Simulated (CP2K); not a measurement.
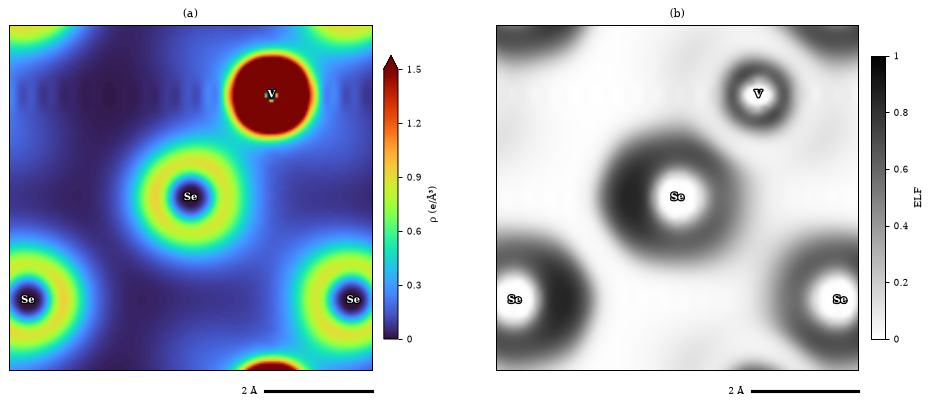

Figure 1: VSe2. (a) valence pseudo-density; (b) electron localisation function of the up spins on the (110) plane of the conventional cell.

Space group P-3m1; not relaxed (largest force 0.4 eV/Å); spin-polarised.

Method: Kohn-Sham DFT of a periodic cell, PBEsol, GTH-PBE with UZH-TZVP basis (CP2K).

In a pseudopotential calculation such maps are meaningful between the atoms, not at the nuclei.

Input file:

```
&GLOBAL
  PROJECT vse2_scf
  RUN_TYPE ENERGY_FORCE
  PRINT_LEVEL LOW
&END GLOBAL
&FORCE_EVAL
  METHOD QS
  STRESS_TENSOR ANALYTICAL
  &DFT
    BASIS_SET_FILE_NAME BASIS_MOLOPT_UZH
    POTENTIAL_FILE_NAME POTENTIAL_UZH
    UKS T
    MULTIPLICITY 4
    &MGRID
      CUTOFF 450
      REL_CUTOFF 60
      NGRIDS 4
    &END MGRID
    &QS
      METHOD GPW
      EPS_DEFAULT 1.0E-10
    &END QS
    &KPOINTS
      SCHEME MONKHORST-PACK 9 9 5
      GAMMA_CENTERED T
      SYMMETRY T
      SYMMETRY_BACKEND SPGLIB
    &END KPOINTS
    &SCF
      SCF_GUESS ATOMIC
      EPS_SCF 1.0E-6
      MAX_SCF 150
      ADDED_MOS 15 18
      CHOLESKY OFF
      EPS_EIGVAL 1.0E-7
      &DIAGONALIZATION ON
        ALGORITHM STANDARD
      &END DIAGONALIZATION
      &MIXING ON
        METHOD PULAY_MIXING
        ALPHA 0.4
        BETA 1.5
        NBUFFER 6
      &END MIXING
      &SMEAR ON
        METHOD FERMI_DIRAC
        ELECTRONIC_TEMPERATURE [K] 580.226
      &END SMEAR
    &END SCF
    &XC
      &XC_FUNCTIONAL
        &PBE
          PARAMETRIZATION PBESOL
        &END PBE
      &END XC_FUNCTIONAL
    &END XC
    &PRINT
      &KPOINTS ON
      &END KPOINTS
      &MULLIKEN ON
      &END MULLIKEN
      &MO ON
        ENERGIES T
        OCCUPATION_NUMBERS T
        &EACH
          QS_SCF 0
        &END EACH
        ADD_LAST NUMERIC
      &END MO
      &LOWDIN ON
      &END LOWDIN
      &HIRSHFELD ON
        SHAPE_FUNCTION DENSITY
      &END HIRSHFELD
      &E_DENSITY_CUBE ON
        STRIDE 1
      &END E_DENSITY_CUBE
      &V_HARTREE_CUBE ON
        STRIDE 1
      &END V_HARTREE_CUBE
      &ELF_CUBE ON
        STRIDE 1
      &END ELF_CUBE
    &END PRINT
  &END DFT
  &SUBSYS
    &CELL
      A 3.3550000000 0.0000000000 0.0000000000
      B -1.6775000000 2.9055152297 0.0000000000
      C 0.0000000000 0.0000000000 6.1340000000
      PERIODIC XYZ
    &END CELL
    &COORD
      SCALED
      Se  0.6666666667 0.3333333333 0.7500000000
      Se  0.3333333333 0.6666666667 0.2500000000
      V   0.0000000000 0.0000000000 0.0000000000
    &END COORD
    &KIND Se
      BASIS_SET TZVP-MOLOPT-PBE-GTH-q6
      POTENTIAL GTH-PBE-q6
    &END KIND
    &KIND V
      BASIS_SET TZVP-MOLOPT-PBE-GTH-q13
      POTENTIAL GTH-PBE-q13
      MAGNETIZATION 2.0
    &END KIND
    &PRINT
      &ATOMIC_COORDINATES ON
      &END ATOMIC_COORDINATES
      &CELL ON
      &END CELL
    &END PRINT
  &END SUBSYS
  &PRINT
    &FORCES ON
    &END FORCES
    &STRESS_TENSOR ON
    &END STRESS_TENSOR
  &END PRINT
&END FORCE_EVAL
```

Command:

```sh
OMP_NUM_THREADS=1 cp2k.psmp -i vse2_scf.inp -o vse2_scf.out
```

Below, planes, directions and counts refer to the conventional cell (a = 3.35 Å, b = 3.36 Å, c = 6.13 Å, α = 90.00°, β = 90.00°, γ = 120.00°).

What does the map show?

- The section cuts through Se and V sites.
- V–Se (2.47 Å): ρ is about 0.46 e/Å³ halfway; the ELF is about 0.30 at the midpoint.
- Between the atoms the lowest density in this plane is 0.02 e/Å³.
- The features right at V lie inside the core regions, where the map follows smoothed inner orbitals and isn't to be read closely.

Time and hardware: the PBEsol single point behind this (3 atoms in its input) took 97 s of wall time on one thread of AMD EPYC 9R45 (Zen 5). The host was shared with other jobs, which can slow a run.
